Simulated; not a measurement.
# H_i (bond centre, by F) in NaAsF6 (R-3), charge 0, part 2 of 2

Wanted: the geometry of H_i (bond centre, by F) at charge 0 in NaAsF6 (R-3), and the states that it brings. We take a cell of 64 host atoms with 1 H put in.

Plane-wave PAW DFT, PBEsol; relaxation and single points of a defect supercell.

So far: Set-up; Relaxing the atoms, PBEsol.

## Step 2: Relaxing the atoms, PBEsol (continued)

Level of this step: plane-wave PAW DFT, PBEsol; relaxation of all atoms of a defect supercell.

Relaxation path (22 of 25):

```tsv
step	energy less that of the first step (eV)	largest force component (eV/Å)
1	0.0000	57.4423
2	-15.2923	18.3002
3	-20.0122	6.5366
4	-21.5598	2.6247
6	-22.3551	0.7115
7	-22.4441	0.3048
8	-22.4602	0.2950
9	-22.5040	0.3425
10	-22.5337	0.5032
11	-22.6186	1.1895
12	-22.7300	1.6198
14	-22.8608	0.2786
15	-22.8802	0.2032
16	-22.8858	0.0709
17	-22.8902	0.0913
18	-22.8921	0.0487
19	-22.8840	0.1874
20	-22.8928	0.0319
22	-22.8930	0.0252
23	-22.8931	0.0441
24	-22.8932	0.0030
25	-22.8932	0.0030
```

Relaxation steps 19, 22 were tried and not accepted.

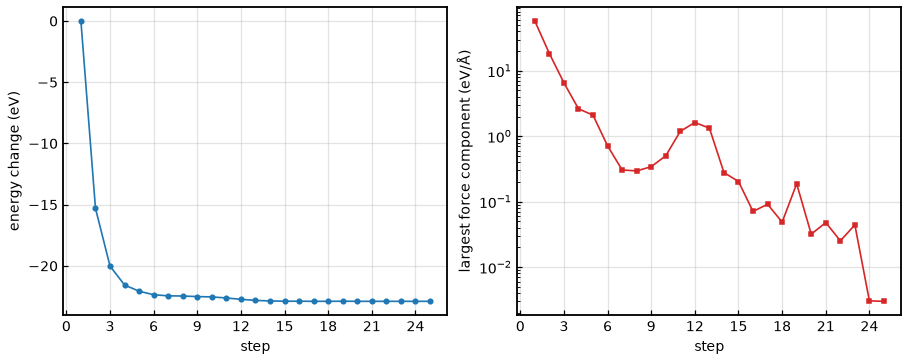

Energy and largest force along the relaxation.

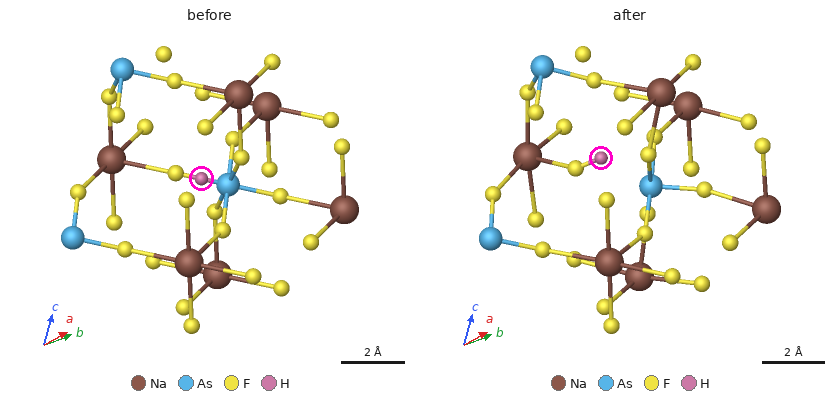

Before and after: the atoms that start within 5 Å of the centre. H65, which moves most, is ringed if it is among them. Bonds to atoms that aren't drawn are left out.

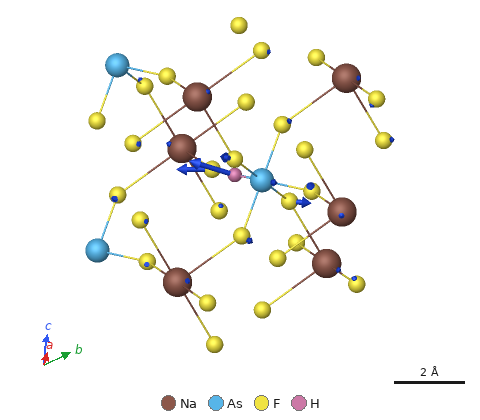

Displacements in the relaxation from the typed sites near the centre, scaled, the mean shift taken out; the longest in the cell stands for 1.50 Å. Bonds to atoms that aren't drawn are left out.

The atoms that moved most (Å, from the sites as typed, ahead of the random displacement, the mean shift of all atoms taken out):

```tsv
atom	dx	dy	dz	length
H65	1.329	-0.693	0.026	1.499
F12	0.829	-0.377	-0.339	0.972
F21	-0.359	0.293	0.229	0.517
F48	0.085	-0.301	-0.262	0.408
F55	0.162	-0.013	0.239	0.289
As58	-0.209	0.096	0.014	0.230
F35	-0.172	0.138	-0.042	0.225
F14	-0.033	-0.037	-0.185	0.192
```

The largest force component ends at 0.0030 eV/Å, within the tolerance of 0.02 eV/Å. The energy fell by 22.89 eV, counted from the randomly displaced start.

Neighbours of H65 at the end:

```tsv
atom	distance (Å)
F12	0.975
F48	1.532
As58	2.440
F47	2.528
F37	2.704
F35	2.890
F59	2.948
Na41	3.090
F46	3.094
F30	3.099
Na9	3.121
```

Among the bonds that opened: F12–As58 1.75 to 2.76 Å.

## Step 3: Single point on the relaxed structure

Defect states can disperse in a cell of this size, so the energy is taken again at a 2×2×2 shifted mesh, on the relaxed structure. This run also reports how far each state near the gap is spread, and the spin density at the nuclei.

The sampling is now a 2×2×2 shifted mesh.

The input, q0_M1.point/input.yaml:

```yaml
crystal:
  checkpoint: "../q0_M1.relax.run"
  host: checkpoint
basis:
  ecutwfc: 420
  xc_grid: 2
hamiltonian:
  xc: pbesol
kpoints:
  mp_grid: { grid: [2, 2, 2], shift: [0.5, 0.5, 0.5] }
magnetization:
  spin_polarized: true
  initial_magnetization: 1
  spin_locking: { lock_magnetization: hard }
scf:
  occupations: { method: fermi_dirac, width: 0.01 }
  max_iter: 80
output:
  forces: true
  eigenvalues: true
  charged_corrections:
    epsilon: 1.84
    static_epsilon: [3.75, 3.75, 3.97]
    defect_position: [0.480982, 0.412967, 0.552497]
  eigenstates: { localisation: true }
  populations: true
  efg: {}
  band_densities: [{ bands: [v1, v1] }, { bands: [c1, c1] }]
  write_density: true
  write_potential: true
  volumetric_format: npy
  elf: true
checkpoint:
  read: "../q0_M1.relax.run"
  write: "../q0_M1.point.run"
  compress: false
  write_wavefunctions: false
  write_every: 100000
```

On the command line:

```sh
> dft run input.yaml --threads 4 --pin off --max-ram 7536MiB --backend cpu --events-out ev --progress --plain --runs-dir out
```

Numbers of over 12 decimals in the logs are rounded to 6 here.

The program printed:

```text
[...]
crystal.checkpoint: the structure is that of <dir>, a `relax` run, at its step 25: its result, under pbesol at a charge of 0 e; 65 atoms read, 0 with a starting moment; crystal.structure_sha256 for this input is
[...]
Crystal: 65 atoms, lattice volume = 948.449 Å³
Basis set: ecut = 420 eV, 18487 PW (Γ), exchange–correlation on 160×160×160 points (8 copies of the dense FFT grid, shifted against one another)
Bands: 330, of which v1, the nominal top of the filled ones, is band 265 counted from 1 (264 counted from 0)
Symmetry: 1 space group operations
[...]
k-points: 4 of 8 (time reversal used)
[...]
Starting moments: Σ|m| = 1 μB on 65 of 65 sites; this step starts from the density that it was given
[...]
SCF iter   5: F=-88766.897310 eV  HF=-88766.897310 eV  |F-HF|=3.11e-8  |Δ(HF+E_count)|=   2.94e-8  Δρ=1.35e-6 (↑1.29e-6 ↓1.35e-6)  dr2=5.13e-8  dr2_m=5.42e-10  M=1.000 μB ∫|m|=1.087 μB  ethr=1.89e-11  ⟨swp⟩=9.0  Hψ=15132  notcnv=0
SCF 1 converged in 5 iterations: F = -88766.897310 eV  dr2 = 5.13e-8
[...]
SCF converged after 5 iterations
Magnetization: 1.0000 μB (265.0000 up, 264.0000 down)
Absolute magnetization: 1.0614 μB (∫|ρ↑−ρ↓|, with the PAW one-centre terms)
[...]
Per-site moments (μB) at R_I (Å): [(3.702620805464256e-6, 0.945778), (6.323661952639271e-6, 0.720767), (3.327509115067389e-5, 0.721515), [... 62 left out ...]
Free energy (F): -88766.897310 eV
[...]
Internal energy: -88766.897310 eV  (E = F + TS)
E sigma→0 (E₀):  -88766.897310 eV
Fermi energy:    2.328517 (↑ 3.295897, ↓ 0.928468) eV
[...]
--- Forces (eV/Å), atoms counted from 1 ---
  atom   1  Na    -0.00041404     0.00017456     0.00042710
  atom   2  As     0.00151791    -0.00096348     0.00002588
  [... 6 atoms left out ...]
  atom   9  Na     0.00035244     0.00087946    -0.00048168
  [... 2 atoms left out ...]
  atom  12  F      0.00085622    -0.00251613    -0.00087294
  [... 8 atoms left out ...]
  atom  21  F     -0.00922848     0.00358386    -0.00409201
  [... 8 atoms left out ...]
  atom  30  F     -0.00433020    -0.00219155     0.00762084
  [... 4 atoms left out ...]
  atom  35  F      0.00304441     0.00642383    -0.00354676
  [... 11 atoms left out ...]
  atom  47  F      0.00049696     0.00053088     0.00024595
  atom  48  F      0.00709387    -0.00100309     0.00720223
  [... 6 atoms left out ...]
  atom  55  F      0.00068763     0.00330354     0.00268093
  [... 2 atoms left out ...]
  atom  58  As     0.00177916    -0.00662136    -0.00755347
  [... 6 atoms left out ...]
  atom  65  H     -0.00023363    -0.00068358    -0.00162905
  max |Σ_I F_I| component: 2.11e-5 eV/Å
--- PAW observables at the nuclei: V_zz in 10²¹ V/m², potentials from the cell's mean, atoms counted from 1 ---
  [... 16 lines on atoms farther from the defect left out ...]
  atom   9  Na V_zz =    -0.529630   η = 0.8517   by run symmetry: allowed
            electrostatic potential = -974.923550 V   contact ρ = 5875.333087 e/Å³   contact ρ_s (e/Å³): all electrons +0.000793, valence +0.000789
  [... 4 lines on atoms farther from the defect left out ...]
  atom  12  F  V_zz =   +19.717286   η = 0.1004   by run symmetry: allowed
[...]
atom  21  F  V_zz =   +16.819107   η = 0.1095   by run symmetry: allowed
[...]
atom  30  F  V_zz =   +16.803854   η = 0.1132   by run symmetry: allowed
[...]
atom  35  F  V_zz =   +16.765232   η = 0.1005   by run symmetry: allowed
[...]
atom  47  F  V_zz =   +19.801670   η = 0.0127   by run symmetry: allowed
[...]
atom  48  F  V_zz =   +12.379304   η = 0.5969   by run symmetry: allowed
[...]
atom  55  F  V_zz =   +19.238968   η = 0.0482   by run symmetry: allowed
[...]
atom  58  As V_zz =    -5.133997   η = 0.8554   by run symmetry: allowed
[...]
atom  65  H  V_zz =    +2.942343   η = 0.0523   by run symmetry: allowed
[...]
--- Band table (eV; the first three rows and the last of 8) ---
[...]
[... further k-points left out ...]
--- Löwdin populations: 65 sites ---
  site symbol       q [e]    m [muB]
     0     Na      8.1985     0.0000
     1     As     12.7482     0.0000
  [... 6 atoms left out ...]
     8     Na      8.1995     0.0019
  [... 2 atoms left out ...]
    11      F      7.4606     0.0180
  [... 8 atoms left out ...]
    20      F      7.4530     0.1105
  [... 8 atoms left out ...]
    29      F      7.4636     0.1292
  [... 4 atoms left out ...]
    34      F      7.4636     0.1367
  [... 11 atoms left out ...]
    46      F      7.4581     0.0002
    47      F      7.4730     0.1128
  [... 6 atoms left out ...]
    54      F      7.4334     0.0141
  [... 2 atoms left out ...]
    57     As     13.1952     0.4411
  [... 6 atoms left out ...]
    64      H      0.5411    -0.0001
  spilling = 0.004716 (of n_electrons = 529.000000)
--- Band densities, each state counted as filled ---
  window                                       electrons  max residual (eV)  cut levels
  bands: [v1, v1]                    1.000000 + 1.000000             2.8e-4           0
  bands: [c1, c1]                    1.000000 + 1.000000             8.9e-5           0
```

Run time: 2.7 min. Hardware: 4 threads of Intel Xeon Platinum 8175M at 2.50GHz (Skylake/Cascade Lake), shared host; peak memory 5.9 GiB; 9.6 min of CPU time.

Under PBEsol at a 2×2×2 shifted mesh the largest force component on this structure is 0.01 eV/Å.

States next to the filling edge at the first k-point, on the run's own zero (eigenstates.tsv). The participation number counts the atoms that a state is spread over, of 65; bands count from 0.

```tsv
spin	band	energy (eV)	occupation	participation	largest share on	share
down	258	-1.079	1.00	20.2	F19	0.08
down	259	-1.070	1.00	15.8	F36	0.13
down	260	-1.063	1.00	14.6	F5	0.11
down	261	-1.033	1.00	6.7	F5	0.22
down	262	-1.017	1.00	6.3	F28	0.22
down	263	-0.888	1.00	4.7	F30	0.27
down	264	2.738	0.00	5.2	As58	0.34
down	265	4.676	0.00	46.4	As2	0.06
down	266	5.165	0.00	35.1	As34	0.07
down	267	5.238	0.00	13.2	As2	0.18
down	268	5.269	0.00	25.9	As50	0.12
up	259	-1.072	1.00	15.0	F36	0.14
up	260	-1.063	1.00	14.2	F39	0.11
up	261	-1.034	1.00	6.4	F5	0.22
up	262	-1.021	1.00	8.0	F28	0.20
up	263	-1.000	1.00	8.3	F30	0.19
up	264	1.903	1.00	5.2	As58	0.34
up	265	4.667	0.00	46.4	As2	0.05
up	266	5.163	0.00	35.3	As34	0.07
up	267	5.238	0.00	13.2	As2	0.18
up	268	5.269	0.00	25.9	As50	0.12
up	269	5.293	0.00	19.1	As18	0.15
```

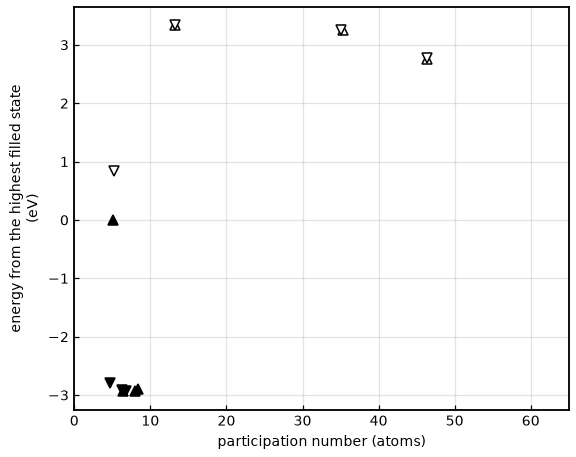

States next to the filling edge at the first k-point: energy against spread. Filled marks are occupied, open marks empty; triangles up and down are the spins.

Under PBEsol at the first k-point of a 2×2×2 shifted mesh, the highest filled state is spin up, spread over 5 of 65 atoms, and the lowest empty one, 0.83 eV above it, is spin down, spread over 5 of 65 atoms.

Valence electrons by atom (Löwdin), nearest atoms first, with the excess over far atoms of the same element, which can also hold differences between inequivalent host sites (the log counts sites from 0):

```tsv
atom	distance from the centre (Å)	electrons	excess
As58	1.08	13.195	0.450
H65	1.50	0.541	-
F12	1.69	7.461	0.004
F48	1.70	7.473	0.016
F35	2.04	7.464	0.007
F30	2.14	7.464	0.007
F21	2.43	7.453	-0.004
F55	2.74	7.433	-0.024
```

The largest moments in the atoms' spheres: F35 0.14, As58 0.13, F30 0.13, F21 0.11, F48 0.11, F55 0.02 μB.

Contact couplings A = (2/3) μ0 ge μB gN μN ρs / (2S h), for each element's most abundant magnetic isotope:

```tsv
atom	isotope	distance from the centre (Å)	contact spin density (e/Å³)	A (MHz)
As58	75As	1.08	49.3	5606.1
F30	19F	2.14	0.714	445.5
F35	19F	2.04	0.665	414.3
F48	19F	1.70	0.642	400.3
F21	19F	2.43	0.631	393.3
F55	19F	2.74	0.141	87.9
F12	19F	1.69	0.137	85.3
Na25	23Na	4.38	0.0372	6.5
F19	19F	5.38	0.00770	4.8
Na41	23Na	3.83	0.0270	4.7
```

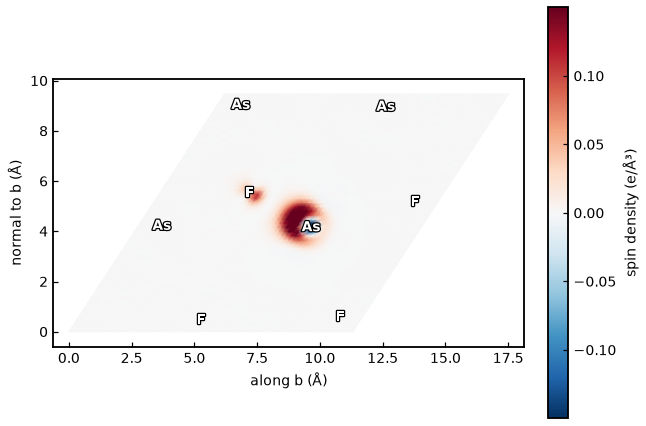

Spin density in the bc plane at fractional x = 0.481, through the centre, with atoms of F and As within 0.45 Å of it.

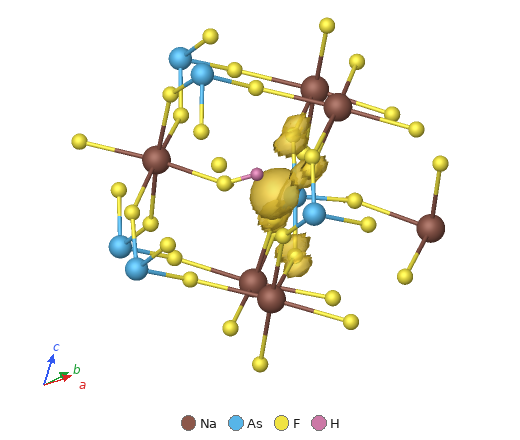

Surfaces of spin density = ±0.1 e/Å³, which hold about 50 % of the integral of its size. The two colours are the two signs. Atoms within 5.5 Å of the centre are drawn. Bonds to atoms that aren't drawn are left out.

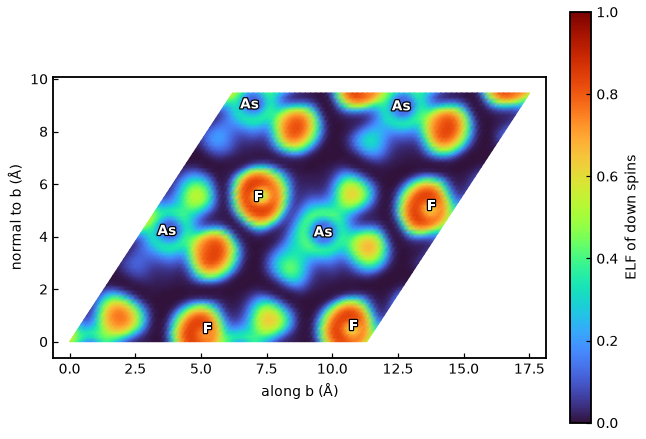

ELF of down spins in the bc plane at fractional x = 0.481, through the centre, with atoms of F and As within 0.45 Å of it. It is the smooth field of the valence electrons, not physical close to the nuclei.

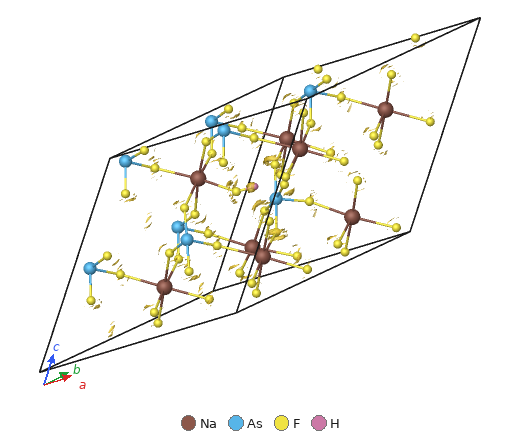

Surface of ELF of down spins = 0.84. Bonds to atoms that aren't drawn are left out.

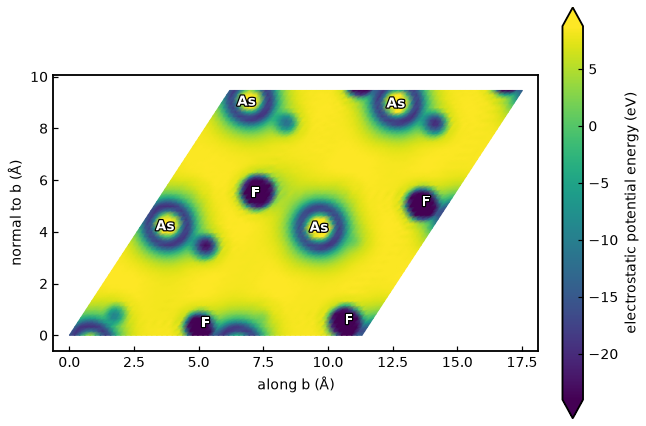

Electrostatic potential energy in the bc plane at fractional x = 0.481, through the centre, with atoms of F and As within 0.45 Å of it. With pseudopotentials it is smooth inside the atoms' cores, unlike the true potential.

## Step 4: What came out

```json
{
 "charge": "0",
 "total moment": "1.00 μB, locked in the input",
 "energy gained in the first finished relaxation of this state as set up": "22.89 eV, from the start as set up",
 "largest displacement from the places given at the start": "1.50 Å",
 "neighbours of H65": "F 0.98, F 1.53, As 2.44, F 2.53, F 2.70, F 2.89, F 2.95 Å",
 "highest filled state at the first k-point": "spin up, spread over 5 of 65 atoms",
 "lowest empty state at the first k-point": "0.83 eV above it, spin down, spread over 5 of 65 atoms",
 "largest moment in an atom's sphere": "0.14 μB on F35; 2 others come within a tenth of that",
 "largest contact hyperfine coupling": "5606 MHz (75As, As58)"
}
```

At charge 0 the cell relaxes by 22.89 eV from its start (a figure that depends in part on that start) in its first finished relaxation; after the last one (PBEsol) atoms stand up to 1.50 Å from the places given at the start; at the first k-point the highest filled state is spread over 5 of 65 atoms and the lowest empty one lies 0.83 eV above it. The energy fell by 22.893 eV from the randomly displaced start; against the sites as typed, H65 ends farthest off, by 1.50 Å, once the mean shift is taken out. H65 ends 1.50 Å from where it was put, so the defect's name tells the start alone. Limits: PBEsol makes the gap too small and tends to spread out bound carriers.

[Logs are printed without paths, hosts, clocks, repeated set-up lines and the standing remarks that a program may print on its own settings, such as how far it seeks lower states.]

[Hosts, paths, dates, database ids (printed as entryN), source tags and the programs' standing remarks are cut or masked in the printed files.]

[A defect's name tells the site on which it was built; relaxed atoms can leave that site.]

[For some hosts the program warned that the k-mesh of the response run may be too coarse for force constants and the static dielectric constant; such warnings are not shown here.]
